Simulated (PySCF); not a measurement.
# Solver options tried on SeF

The same problem is solved with other solver options, one edit a run.

Method: method and basis as typed in the scripts; program: PySCF 2.14.0.

2 further runs of the same task are left out: 2 that didn't finish.

### 1 The starting structure

SeF: 2 atoms, charge 0, spin multiplicity 2.

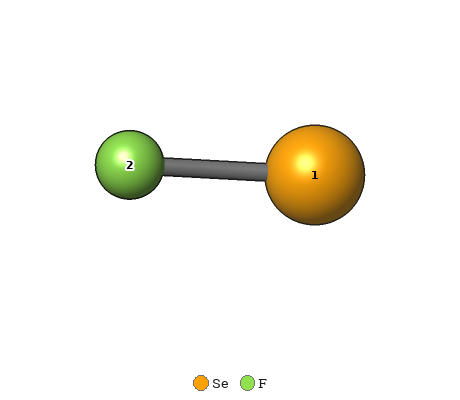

The starting geometry (selenium orange, fluorine green); atoms are numbered from 1 in the order of the file.

### 2 Base script

File input.py:

```python
from pyscf import gto, scf, mp

mol = gto.M(
    atom='Se 0 0 0; F 0 0 1.989',
    basis='def2-svp',
    charge=0,
    spin=1,
    verbose=4,
)
mf = scf.UHF(mol)
mf.kernel()
mp.MP2(mf).kernel()
mf.dip_moment()
print('orbital energies (hartree):', [e[max(0, n-3):n+3].round(4) for e, n in zip(mf.mo_energy, mol.nelec)])
```

The run is started by

```
$ OMP_NUM_THREADS=1 python input.py
```

The log of this run is left out.

Base result: E(SCF) = -2498.828682 Eh, E(MP2) − E(SCF) = -0.43721 Eh, ⟨S²⟩ = 0.811, μ = 3.14 D (of the SCF density).

The bond length is a typed value, not an optimised one.

### 3 Initial guess 1e

Run 1 changes initial guess: minao → 1e.

input.py, as its differences from that of step 2:

```diff
@@ -10,2 +10,3 @@
 mf = scf.UHF(mol)
+mf.init_guess = '1e'
 mf.kernel()
```

The run is started by

```
$ OMP_NUM_THREADS=1 python input.py
```

The log of the run:

```text
PySCF version 2.14.0

[INPUT] verbose = 4
[INPUT] num. atoms = 2
[INPUT] num. electrons = 43
[INPUT] charge = 0
[INPUT] spin (= nelec alpha-beta = 2S) = 1
[INPUT] symmetry False subgroup None
[INPUT] Mole.unit = angstrom
[INPUT] Symbol           X                Y                Z      unit          X                Y                Z       unit  Magmom
[INPUT]  1 Se     0.000000000000   0.000000000000   0.000000000000 AA    0.000000000000   0.000000000000   0.000000000000 Bohr   0.0
[INPUT]  2 F      0.000000000000   0.000000000000   1.989000000000 AA    0.000000000000   0.000000000000   3.758665261760 Bohr   0.0

nuclear repulsion = 81.4118786030769
number of shells = 18
number of NR pGTOs = 98
number of NR cGTOs = 46
basis = def2-svp
ecp = {}

******** <class 'pyscf.scf.uhf.UHF'> ********
method = UHF
initial guess = 1e
damping factor = 0
level_shift factor = 0
DIIS = <class 'pyscf.scf.diis.CDIIS'>
diis_start_cycle = 1
diis_space = 8
diis_damp = 0
SCF conv_tol = 1e-09
SCF conv_tol_grad = None
SCF max_cycles = 50
direct_scf = True
direct_scf_tol = 1e-13
number electrons alpha = 22  beta = 21
Set gradient conv threshold to 3.16228e-05
Initial guess from hcore.
[... the frontier-level lines of each cycle are left out ...]

init E= -2427.49340805392
cycle= 1 E= -2212.92897238072  delta_E=  215  |g|= 15.3  |ddm|= 14.2
cycle= 2 E= -2432.88294234308  delta_E= -220  |g|= 6.51  |ddm|= 13.7
cycle= 3 E= -2484.68873929163  delta_E= -51.8  |g|= 4.72  |ddm|=   10
cycle= 4 E= -2498.20179834535  delta_E= -13.5  |g|= 1.42  |ddm|= 5.93
cycle= 5 E= -2498.54543176089  delta_E= -0.344  |g|= 0.797  |ddm|= 1.29
cycle= 6 E= -2498.81569782992  delta_E= -0.27  |g|= 0.126  |ddm|= 0.636
cycle= 7 E= -2498.82527758489  delta_E= -0.00958  |g|= 0.0793  |ddm|= 0.207
cycle= 8 E= -2498.827897531  delta_E= -0.00262  |g|= 0.0162  |ddm|= 0.0628
cycle= 9 E= -2498.82823359079  delta_E= -0.000336  |g|= 0.00449  |ddm|= 0.0297
cycle= 10 E= -2498.82828770067  delta_E= -5.41e-05  |g|= 0.00316  |ddm|= 0.011
cycle= 11 E= -2498.82831673267  delta_E= -2.9e-05  |g|= 0.00261  |ddm|= 0.00731
cycle= 12 E= -2498.82834902702  delta_E= -3.23e-05  |g|= 0.00248  |ddm|= 0.00856
cycle= 13 E= -2498.82844894837  delta_E= -9.99e-05  |g|= 0.00219  |ddm|= 0.0291
cycle= 14 E= -2498.82864167087  delta_E= -0.000193  |g|= 0.00237  |ddm|= 0.0831
cycle= 15 E= -2498.82867293228  delta_E= -3.13e-05  |g|= 0.000539  |ddm|= 0.0271
cycle= 16 E= -2498.82868165184  delta_E= -8.72e-06  |g|= 0.000872  |ddm|= 0.0275
cycle= 17 E= -2498.82868162171  delta_E= 3.01e-08  |g|= 0.000521  |ddm|= 0.008
cycle= 18 E= -2498.82868217775  delta_E= -5.56e-07  |g|= 2.57e-05  |ddm|= 0.00481
cycle= 19 E= -2498.82868217406  delta_E= 3.68e-09  |g|= 6.39e-05  |ddm|= 0.00091
cycle= 20 E= -2498.82868218047  delta_E= -6.41e-09  |g|= 9.32e-06  |ddm|= 0.000608
cycle= 21 E= -2498.82868218064  delta_E= -1.65e-10  |g|= 1.16e-06  |ddm|= 7.81e-05
Extra cycle  E= -2498.82868218064  delta_E= -4.55e-12  |g|= 7.11e-07  |ddm|= 1.64e-06
converged SCF energy = -2498.82868218064  <S^2> = 0.81108251  2S+1 = 2.0601772

******** <class 'pyscf.mp.ump2.UMP2'> ********
nocc = (np.int64(22), np.int64(21)), nmo = (46, 46)
E(UMP2) = -2499.2658957129  E_corr = -0.437213532259545
E(SCS-UMP2) = -2499.24087045444  E_corr = -0.412188273800115
E_corr(same-spin) = -0.129770728743853
E_corr(oppo-spin) = -0.307442803515692
Dipole moment(X, Y, Z, Debye):  0.00000, -0.00000, -3.14087
orbital energies (hartree): [array([-0.5376, -0.4638, -0.4039,  0.0217,  0.3609,  0.5904]), array([-0.6094, -0.6039, -0.3827, -0.0241,  0.0324,  0.3841])]
```

Run time: 0.95 s. Hardware: 1 thread of Intel Xeon Platinum 8488C, shared host.

Outcome: E(SCF) = -2498.828682 Eh (no change), 21 cycles, E(MP2) − E(SCF) = -0.43721 Eh, ⟨S²⟩ = 0.811, μ = 3.14 D (of the SCF density).

### 4 Initial guess huckel

Run 2 changes initial guess: minao → huckel.

input.py, as its differences from that of step 2:

```diff
@@ -10,2 +10,3 @@
 mf = scf.UHF(mol)
+mf.init_guess = 'huckel'
 mf.kernel()
```

The run is started by

```
$ OMP_NUM_THREADS=1 python input.py
```

The log of the run:

```text
PySCF version 2.14.0

[INPUT] verbose = 4
[INPUT] num. atoms = 2
[INPUT] num. electrons = 43
[INPUT] charge = 0
[INPUT] spin (= nelec alpha-beta = 2S) = 1
[INPUT] symmetry False subgroup None
[INPUT] Mole.unit = angstrom
[INPUT] Symbol           X                Y                Z      unit          X                Y                Z       unit  Magmom
[INPUT]  1 Se     0.000000000000   0.000000000000   0.000000000000 AA    0.000000000000   0.000000000000   0.000000000000 Bohr   0.0
[INPUT]  2 F      0.000000000000   0.000000000000   1.989000000000 AA    0.000000000000   0.000000000000   3.758665261760 Bohr   0.0

nuclear repulsion = 81.4118786030769
number of shells = 18
number of NR pGTOs = 98
number of NR cGTOs = 46
basis = def2-svp
ecp = {}

******** <class 'pyscf.scf.uhf.UHF'> ********
method = UHF
initial guess = huckel
damping factor = 0
level_shift factor = 0
DIIS = <class 'pyscf.scf.diis.CDIIS'>
diis_start_cycle = 1
diis_space = 8
diis_damp = 0
SCF conv_tol = 1e-09
SCF conv_tol_grad = None
SCF max_cycles = 50
direct_scf = True
direct_scf_tol = 1e-13
number electrons alpha = 22  beta = 21
Set gradient conv threshold to 3.16228e-05
Initial guess from on-the-fly Huckel, doi:10.1021/acs.jctc.8b01089.
Spherically averaged atomic HF for {'F', 'Se'}

******** <class 'pyscf.scf.atom_hf.AtomSphAverageRHF'> ********
method = AtomSphAverageRHF
initial guess = minao
damping factor = 0
level_shift factor = 0
DIIS = <class 'pyscf.scf.diis.CDIIS'>
diis_start_cycle = 1
diis_space = 8
diis_damp = 0
SCF conv_tol = 1e-09
SCF conv_tol_grad = None
SCF max_cycles = 50
direct_scf = True
direct_scf_tol = 1e-13
atom = Se
Set gradient conv threshold to 3.16228e-05
Initial guess from minao.
init E= -2398.321014493
cycle= 1 E= -2399.25028274811  delta_E= -0.929  |g|=    0  |ddm|= 0.258
cycle= 2 E= -2399.2503309809  delta_E= -4.82e-05  |g|=    0  |ddm|= 0.0158
cycle= 3 E= -2399.25033387013  delta_E= -2.89e-06  |g|=    0  |ddm|= 0.00655
cycle= 4 E= -2399.2503341909  delta_E= -3.21e-07  |g|=    0  |ddm|= 0.000962
cycle= 5 E= -2399.25033419394  delta_E= -3.04e-09  |g|=    0  |ddm|= 0.000339
cycle= 6 E= -2399.25033419398  delta_E= -3.5e-11  |g|=    0  |ddm|= 3.66e-05
Extra cycle  E= -2399.25033419397  delta_E= 2.73e-12  |g|=    0  |ddm|= 6.04e-07
Atomic HF for atom  Se  converged. SCF energy = -2399.25033419397

******** <class 'pyscf.scf.atom_hf.AtomSphAverageRHF'> ********
method = AtomSphAverageRHF
initial guess = minao
damping factor = 0
level_shift factor = 0
DIIS = <class 'pyscf.scf.diis.CDIIS'>
diis_start_cycle = 1
diis_space = 8
diis_damp = 0
SCF conv_tol = 1e-09
SCF conv_tol_grad = None
SCF max_cycles = 50
direct_scf = True
direct_scf_tol = 1e-13
atom = F
Set gradient conv threshold to 3.16228e-05
Initial guess from minao.
init E= -98.9113963755293
cycle= 1 E= -98.9346675575403  delta_E= -0.0233  |g|=    0  |ddm|= 0.0412
cycle= 2 E= -98.934690174318  delta_E= -2.26e-05  |g|=    0  |ddm|= 0.0116
cycle= 3 E= -98.9346927658267  delta_E= -2.59e-06  |g|=    0  |ddm|= 0.00242
cycle= 4 E= -98.9346929513149  delta_E= -1.85e-07  |g|=    0  |ddm|= 0.000958
cycle= 5 E= -98.9346929513237  delta_E= -8.81e-12  |g|=    0  |ddm|= 5.23e-06
Extra cycle  E= -98.9346929513238  delta_E= -5.68e-14  |g|=    0  |ddm|= 3.55e-09
Atomic HF for atom  F  converged. SCF energy = -98.9346929513238

[... the frontier-level lines of each cycle are left out ...]

init E= -2498.65740851831
cycle= 1 E= -2498.73850216623  delta_E= -0.0811  |g|= 0.52  |ddm|= 0.797
cycle= 2 E= -2498.77563170732  delta_E= -0.0371  |g|= 0.398  |ddm|= 0.537
cycle= 3 E= -2498.82752140788  delta_E= -0.0519  |g|= 0.0197  |ddm|= 0.228
cycle= 4 E= -2498.82812295088  delta_E= -0.000602  |g|= 0.0096  |ddm|= 0.0328
cycle= 5 E= -2498.82828111648  delta_E= -0.000158  |g|= 0.00431  |ddm|= 0.0187
cycle= 6 E= -2498.82833530311  delta_E= -5.42e-05  |g|= 0.00274  |ddm|= 0.0118
cycle= 7 E= -2498.828355996  delta_E= -2.07e-05  |g|= 0.00251  |ddm|= 0.00546
cycle= 8 E= -2498.82838232258  delta_E= -2.63e-05  |g|= 0.00237  |ddm|= 0.00722
cycle= 9 E= -2498.82846800001  delta_E= -8.57e-05  |g|= 0.00207  |ddm|= 0.0259
cycle= 10 E= -2498.8286289775  delta_E= -0.000161  |g|= 0.00201  |ddm|= 0.0684
cycle= 11 E= -2498.82866543289  delta_E= -3.65e-05  |g|= 0.000841  |ddm|= 0.0271
cycle= 12 E= -2498.82868193965  delta_E= -1.65e-05  |g|= 0.00052  |ddm|= 0.0315
cycle= 13 E= -2498.8286815577  delta_E= 3.82e-07  |g|= 0.000544  |ddm|= 0.00378
cycle= 14 E= -2498.82868216167  delta_E= -6.04e-07  |g|= 0.000131  |ddm|= 0.00621
cycle= 15 E= -2498.82868218031  delta_E= -1.86e-08  |g|= 1.25e-05  |ddm|= 0.000804
cycle= 16 E= -2498.82868218062  delta_E= -3.03e-10  |g|= 4.23e-06  |ddm|= 8.51e-05
Extra cycle  E= -2498.82868218064  delta_E= -1.96e-11  |g|= 2.27e-06  |ddm|= 4.44e-06
converged SCF energy = -2498.82868218064  <S^2> = 0.81108118  2S+1 = 2.0601759

******** <class 'pyscf.mp.ump2.UMP2'> ********
nocc = (np.int64(22), np.int64(21)), nmo = (46, 46)
E(UMP2) = -2499.26589594014  E_corr = -0.437213759501646
E(SCS-UMP2) = -2499.24087067348  E_corr = -0.412188492844149
E_corr(same-spin) = -0.129770790643645
E_corr(oppo-spin) = -0.307442968858
Dipole moment(X, Y, Z, Debye):  0.00000,  0.00000, -3.14089
orbital energies (hartree): [array([-0.5376, -0.4638, -0.4039,  0.0217,  0.3609,  0.5904]), array([-0.6094, -0.6039, -0.3827, -0.0241,  0.0324,  0.3841])]
```

Run time: 0.98 s. Hardware: 1 thread of Intel Xeon Platinum 8488C, shared host.

This run: E(SCF) = -2498.828682 Eh (no change), 16 cycles, E(MP2) − E(SCF) = -0.43721 Eh, ⟨S²⟩ = 0.811, μ = 3.14 D (of the SCF density).

### 5 Damping 0.2

Run 3 changes damping: none → 0.2.

input.py, as its differences from that of step 2:

```diff
@@ -10,2 +10,4 @@
 mf = scf.UHF(mol)
+mf.damp = 0.2
+mf.diis_start_cycle = 8
 mf.kernel()
```

The run is started by

```
$ OMP_NUM_THREADS=1 python input.py
```

The log of the run:

```text
PySCF version 2.14.0

[INPUT] verbose = 4
[INPUT] num. atoms = 2
[INPUT] num. electrons = 43
[INPUT] charge = 0
[INPUT] spin (= nelec alpha-beta = 2S) = 1
[INPUT] symmetry False subgroup None
[INPUT] Mole.unit = angstrom
[INPUT] Symbol           X                Y                Z      unit          X                Y                Z       unit  Magmom
[INPUT]  1 Se     0.000000000000   0.000000000000   0.000000000000 AA    0.000000000000   0.000000000000   0.000000000000 Bohr   0.0
[INPUT]  2 F      0.000000000000   0.000000000000   1.989000000000 AA    0.000000000000   0.000000000000   3.758665261760 Bohr   0.0

nuclear repulsion = 81.4118786030769
number of shells = 18
number of NR pGTOs = 98
number of NR cGTOs = 46
basis = def2-svp
ecp = {}

******** <class 'pyscf.scf.uhf.UHF'> ********
method = UHF
initial guess = minao
damping factor = 0.2
level_shift factor = 0
DIIS = <class 'pyscf.scf.diis.CDIIS'>
diis_start_cycle = 8
diis_space = 8
diis_damp = 0
SCF conv_tol = 1e-09
SCF conv_tol_grad = None
SCF max_cycles = 50
direct_scf = True
direct_scf_tol = 1e-13
number electrons alpha = 22  beta = 21
Set gradient conv threshold to 3.16228e-05
init E= -2497.5204418354
[... the frontier-level lines of each cycle are left out ...]

cycle= 1 E= -2498.76484251401  delta_E= -1.24  |g|= 0.365  |ddm|= 1.14
cycle= 2 E= -2498.81420117474  delta_E= -0.0494  |g|= 0.191  |ddm|= 0.393
cycle= 3 E= -2498.82485391682  delta_E= -0.0107  |g|= 0.0856  |ddm|= 0.156
cycle= 4 E= -2498.82739717173  delta_E= -0.00254  |g|= 0.0407  |ddm|= 0.0758
cycle= 5 E= -2498.82800912797  delta_E= -0.000612  |g|= 0.0178  |ddm|= 0.0349
cycle= 6 E= -2498.82818777921  delta_E= -0.000179  |g|= 0.00977  |ddm|= 0.0173
cycle= 7 E= -2498.8282550063  delta_E= -6.72e-05  |g|= 0.00515  |ddm|= 0.00932
cycle= 8 E= -2498.82829430466  delta_E= -3.93e-05  |g|= 0.00437  |ddm|= 0.00748
cycle= 9 E= -2498.82831872168  delta_E= -2.44e-05  |g|= 0.00336  |ddm|= 0.0056
cycle= 10 E= -2498.82833265331  delta_E= -1.39e-05  |g|= 0.0028  |ddm|= 0.00335
cycle= 11 E= -2498.82837681991  delta_E= -4.42e-05  |g|= 0.00239  |ddm|= 0.0118
cycle= 12 E= -2498.82848576314  delta_E= -0.000109  |g|= 0.00198  |ddm|= 0.0334
cycle= 13 E= -2498.82866397045  delta_E= -0.000178  |g|= 0.00296  |ddm|= 0.0924
cycle= 14 E= -2498.82866345757  delta_E= 5.13e-07  |g|= 0.00226  |ddm|= 0.00266
cycle= 15 E= -2498.82868198637  delta_E= -1.85e-05  |g|= 0.000268  |ddm|= 0.0305
cycle= 16 E= -2498.82868200827  delta_E= -2.19e-08  |g|= 0.000276  |ddm|= 0.000793
cycle= 17 E= -2498.82868217498  delta_E= -1.67e-07  |g|= 5.56e-05  |ddm|= 0.00247
cycle= 18 E= -2498.82868217823  delta_E= -3.25e-09  |g|= 3.11e-05  |ddm|= 0.00084
cycle= 19 E= -2498.82868217993  delta_E= -1.69e-09  |g|= 2e-05  |ddm|= 0.000525
cycle= 20 E= -2498.82868218055  delta_E= -6.23e-10  |g|= 6.63e-06  |ddm|= 0.000249
Extra cycle  E= -2498.82868218057  delta_E= -2.36e-11  |g|= 4.6e-06  |ddm|= 8.33e-06
converged SCF energy = -2498.82868218057  <S^2> = 0.81112009  2S+1 = 2.0602137

******** <class 'pyscf.mp.ump2.UMP2'> ********
nocc = (np.int64(22), np.int64(21)), nmo = (46, 46)
E(UMP2) = -2499.26589292675  E_corr = -0.437210746173786
E(SCS-UMP2) = -2499.2408674674  E_corr = -0.412185286828565
E_corr(same-spin) = -0.129770317592283
E_corr(oppo-spin) = -0.307440428581503
Dipole moment(X, Y, Z, Debye): -0.00000,  0.00000, -3.14076
orbital energies (hartree): [array([-0.5376, -0.4638, -0.4039,  0.0217,  0.3609,  0.5904]), array([-0.6095, -0.6039, -0.3827, -0.0241,  0.0324,  0.3841])]
```

It took 1.1 s on 1 thread of Intel Xeon Platinum 8488C, shared host.

Outcome: E(SCF) = -2498.828682 Eh (no change), 20 cycles, E(MP2) − E(SCF) = -0.43721 Eh, ⟨S²⟩ = 0.811, μ = 3.14 D (of the SCF density).

The script also starts DIIS later, which adds to the count of cycles.

### 6 Initial guess mod_huckel

Run 4 changes initial guess: minao → mod_huckel.

input.py, as its differences from that of step 2:

```diff
@@ -10,2 +10,3 @@
 mf = scf.UHF(mol)
+mf.init_guess = 'mod_huckel'
 mf.kernel()
```

The run is started by

```
$ OMP_NUM_THREADS=1 python input.py
```

The log of the run:

```text
PySCF version 2.14.0

[INPUT] verbose = 4
[INPUT] num. atoms = 2
[INPUT] num. electrons = 43
[INPUT] charge = 0
[INPUT] spin (= nelec alpha-beta = 2S) = 1
[INPUT] symmetry False subgroup None
[INPUT] Mole.unit = angstrom
[INPUT] Symbol           X                Y                Z      unit          X                Y                Z       unit  Magmom
[INPUT]  1 Se     0.000000000000   0.000000000000   0.000000000000 AA    0.000000000000   0.000000000000   0.000000000000 Bohr   0.0
[INPUT]  2 F      0.000000000000   0.000000000000   1.989000000000 AA    0.000000000000   0.000000000000   3.758665261760 Bohr   0.0

nuclear repulsion = 81.4118786030769
number of shells = 18
number of NR pGTOs = 98
number of NR cGTOs = 46
basis = def2-svp
ecp = {}

******** <class 'pyscf.scf.uhf.UHF'> ********
method = UHF
initial guess = mod_huckel
damping factor = 0
level_shift factor = 0
DIIS = <class 'pyscf.scf.diis.CDIIS'>
diis_start_cycle = 1
diis_space = 8
diis_damp = 0
SCF conv_tol = 1e-09
SCF conv_tol_grad = None
SCF max_cycles = 50
direct_scf = True
direct_scf_tol = 1e-13
number electrons alpha = 22  beta = 21
Set gradient conv threshold to 3.16228e-05
Initial guess from on-the-fly Huckel, doi:10.1021/acs.jctc.8b01089,
employing the updated GWH rule from doi:10.1021/ja00480a005.
Spherically averaged atomic HF for {'Se', 'F'}

******** <class 'pyscf.scf.atom_hf.AtomSphAverageRHF'> ********
method = AtomSphAverageRHF
initial guess = minao
damping factor = 0
level_shift factor = 0
DIIS = <class 'pyscf.scf.diis.CDIIS'>
diis_start_cycle = 1
diis_space = 8
diis_damp = 0
SCF conv_tol = 1e-09
SCF conv_tol_grad = None
SCF max_cycles = 50
direct_scf = True
direct_scf_tol = 1e-13
atom = Se
Set gradient conv threshold to 3.16228e-05
Initial guess from minao.
init E= -2398.321014493
cycle= 1 E= -2399.25028274811  delta_E= -0.929  |g|=    0  |ddm|= 0.258
cycle= 2 E= -2399.2503309809  delta_E= -4.82e-05  |g|=    0  |ddm|= 0.0158
cycle= 3 E= -2399.25033387013  delta_E= -2.89e-06  |g|=    0  |ddm|= 0.00655
cycle= 4 E= -2399.2503341909  delta_E= -3.21e-07  |g|=    0  |ddm|= 0.000962
cycle= 5 E= -2399.25033419394  delta_E= -3.04e-09  |g|=    0  |ddm|= 0.000339
cycle= 6 E= -2399.25033419398  delta_E= -3.5e-11  |g|=    0  |ddm|= 3.66e-05
Extra cycle  E= -2399.25033419397  delta_E= 2.73e-12  |g|=    0  |ddm|= 6.04e-07
Atomic HF for atom  Se  converged. SCF energy = -2399.25033419397

******** <class 'pyscf.scf.atom_hf.AtomSphAverageRHF'> ********
method = AtomSphAverageRHF
initial guess = minao
damping factor = 0
level_shift factor = 0
DIIS = <class 'pyscf.scf.diis.CDIIS'>
diis_start_cycle = 1
diis_space = 8
diis_damp = 0
SCF conv_tol = 1e-09
SCF conv_tol_grad = None
SCF max_cycles = 50
direct_scf = True
direct_scf_tol = 1e-13
atom = F
Set gradient conv threshold to 3.16228e-05
Initial guess from minao.
init E= -98.9113963755293
cycle= 1 E= -98.9346675575403  delta_E= -0.0233  |g|=    0  |ddm|= 0.0412
cycle= 2 E= -98.934690174318  delta_E= -2.26e-05  |g|=    0  |ddm|= 0.0116
cycle= 3 E= -98.9346927658267  delta_E= -2.59e-06  |g|=    0  |ddm|= 0.00242
cycle= 4 E= -98.9346929513149  delta_E= -1.85e-07  |g|=    0  |ddm|= 0.000958
cycle= 5 E= -98.9346929513237  delta_E= -8.81e-12  |g|=    0  |ddm|= 5.23e-06
Extra cycle  E= -98.9346929513238  delta_E= -5.68e-14  |g|=    0  |ddm|= 3.55e-09
Atomic HF for atom  F  converged. SCF energy = -98.9346929513238

[... the frontier-level lines of each cycle are left out ...]

init E= -2498.67619433533
cycle= 1 E= -2498.75814166659  delta_E= -0.0819  |g|= 0.463  |ddm|= 0.743
cycle= 2 E= -2498.7874069119  delta_E= -0.0293  |g|= 0.35  |ddm|= 0.474
cycle= 3 E= -2498.8276068516  delta_E= -0.0402  |g|= 0.018  |ddm|= 0.202
cycle= 4 E= -2498.82814180075  delta_E= -0.000535  |g|= 0.00893  |ddm|= 0.0316
cycle= 5 E= -2498.82828618606  delta_E= -0.000144  |g|= 0.00399  |ddm|= 0.0186
cycle= 6 E= -2498.82833056362  delta_E= -4.44e-05  |g|= 0.00277  |ddm|= 0.00992
cycle= 7 E= -2498.82835126573  delta_E= -2.07e-05  |g|= 0.00252  |ddm|= 0.00544
cycle= 8 E= -2498.82838288637  delta_E= -3.16e-05  |g|= 0.00237  |ddm|= 0.00866
cycle= 9 E= -2498.82847476025  delta_E= -9.19e-05  |g|= 0.00204  |ddm|= 0.028
cycle= 10 E= -2498.82864016233  delta_E= -0.000165  |g|= 0.00217  |ddm|= 0.0737
cycle= 11 E= -2498.82866578301  delta_E= -2.56e-05  |g|= 0.000963  |ddm|= 0.0201
cycle= 12 E= -2498.82868196284  delta_E= -1.62e-05  |g|= 0.00035  |ddm|= 0.0302
cycle= 13 E= -2498.82868198381  delta_E= -2.1e-08  |g|= 0.000291  |ddm|= 0.000949
cycle= 14 E= -2498.8286821166  delta_E= -1.33e-07  |g|= 0.000202  |ddm|= 0.00474
cycle= 15 E= -2498.82868217884  delta_E= -6.22e-08  |g|= 3.58e-05  |ddm|= 0.00188
cycle= 16 E= -2498.82868218049  delta_E= -1.65e-09  |g|= 1.2e-05  |ddm|= 0.0002
cycle= 17 E= -2498.82868218051  delta_E= -1.77e-11  |g|= 8.6e-06  |ddm|= 1.03e-05
Extra cycle  E= -2498.82868218053  delta_E= -2.82e-11  |g|= 5.91e-06  |ddm|= 1.04e-05
converged SCF energy = -2498.82868218053  <S^2> = 0.81104718  2S+1 = 2.0601429

******** <class 'pyscf.mp.ump2.UMP2'> ********
nocc = (np.int64(22), np.int64(21)), nmo = (46, 46)
E(UMP2) = -2499.26589843656  E_corr = -0.437216256027651
E(SCS-UMP2) = -2499.24087336467  E_corr = -0.412191184133846
E_corr(same-spin) = -0.129771142037695
E_corr(oppo-spin) = -0.307445113989956
Dipole moment(X, Y, Z, Debye): -0.00000, -0.00000, -3.14098
orbital energies (hartree): [array([-0.5377, -0.4638, -0.4039,  0.0217,  0.3609,  0.5904]), array([-0.6094, -0.6038, -0.3827, -0.0241,  0.0324,  0.3841])]
```

Wall time 1.1 s (1 thread of Intel Xeon Platinum 8488C, shared host).

Outcome: E(SCF) = -2498.828682 Eh (no change), 17 cycles, E(MP2) − E(SCF) = -0.43722 Eh, ⟨S²⟩ = 0.811, μ = 3.14 D (of the SCF density).

### 7 Comparison

```csv
run,E(SCF) (hartree),from base (eV),cycles,"gap, α spin (eV)",SCF dipole (D),after the SCF
base,-2498.828682,0,17,11.58,3.14,MP2 correlation -11.897 eV
initial guess 1e,-2498.828682,0.0000,21,11.58,3.14,MP2 correlation -11.897 eV
initial guess huckel,-2498.828682,0.0000,16,11.58,3.14,MP2 correlation -11.897 eV
damping 0.2,-2498.828682,0.0000,20,11.58,3.14,MP2 correlation -11.897 eV
initial guess mod_huckel,-2498.828682,0.0000,17,11.58,3.14,MP2 correlation -11.897 eV
```

Wall time on 1 thread of Intel Xeon Platinum 8488C, shared host, start-up included: base 0.99 s; initial guess 1e 0.95 s; initial guess huckel 0.98 s; damping 0.2 1.1 s; initial guess mod_huckel 1.1 s.

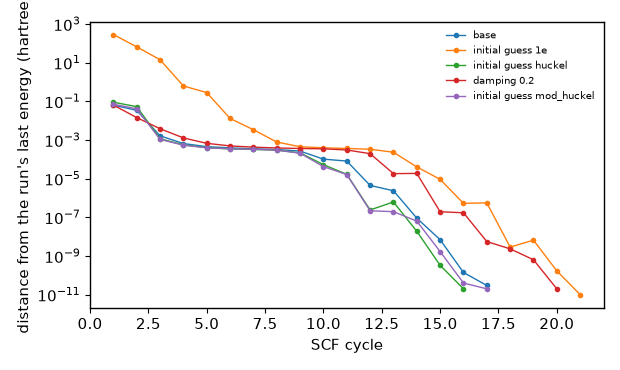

How each run approaches its own final energy.

What this shows: No change of the SCF energy comes from initial guess 1e or initial guess huckel or damping 0.2 or initial guess mod_huckel. The base needs 17 cycles and the run with initial guess 1e needs 21.
